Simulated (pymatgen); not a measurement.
# X-ray and neutron powder patterns of CaMn₂O₄

CaMn₂O₄ (space group Imma, No. 74), a = 6.189 Å, b = 6.349 Å and c = 9.052 Å (computed by DFT). The two patterns below are simulations from the same structure, for Cu Kα₁ radiation (1.5406 Å) and neutrons of 2.0775 Å (without magnetic scattering). The axis d doesn’t depend on the wavelength, so lines of the same planes stand at the same place.

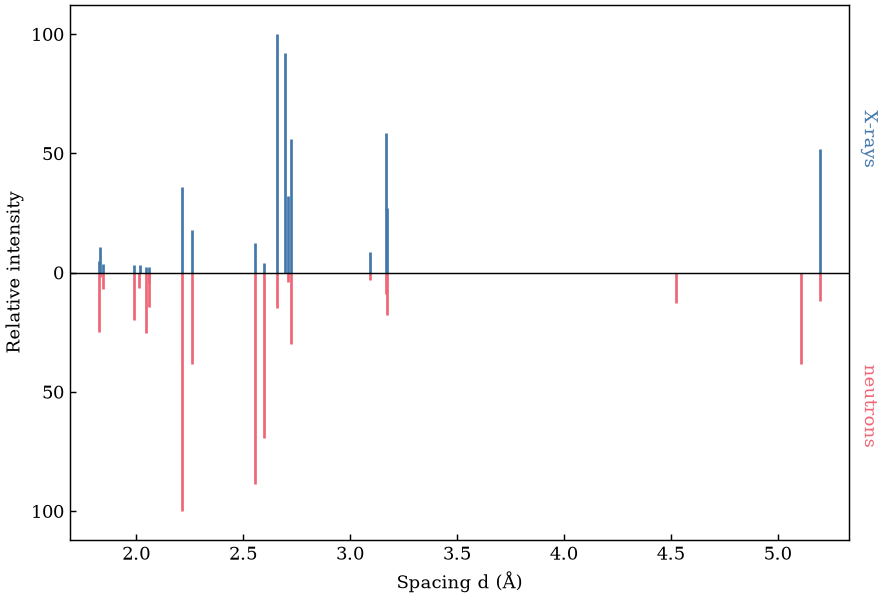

In the range that both cover, (211) (d = 2.659 Å) is the strongest line with X-rays and (220) (d = 2.216 Å) with neutrons. (202) goes from 12 % with X-rays to 89 % with neutrons. (211) goes from 100 % with X-rays to 15 % with neutrons. X-rays scatter from electrons, so Mn with 25 of them outweighs O with 8, and the atoms' scattering falls off towards small d. Neutrons scatter from nuclei, without such a fall-off, and with scattering lengths that have nothing to do with the number of electrons: −3.7 fm for Mn, 4.7 fm for Ca and 5.8 fm for O. The negative sign of Mn means a phase opposite to that of the other nuclei. The X-ray pattern was computed with B factors of 0.9 to 1.1 Å², the neutron pattern with B factors of 1.4 to 1.8 Å². Both patterns are scaled to their strongest line in the range shown; lines under about 2 % are missing. The structure is taken as given: this run doesn't tell whether it is the form that the compound takes at room conditions.

Measured cost of the runs behind these results (pymatgen, CaMn2O4), all on 1 thread of Arm Neoverse V2, shared host:

| run | wall time |
| --- | --- |
| X-ray powder pattern | 1.2 s |
| neutron powder pattern | 1.1 s |
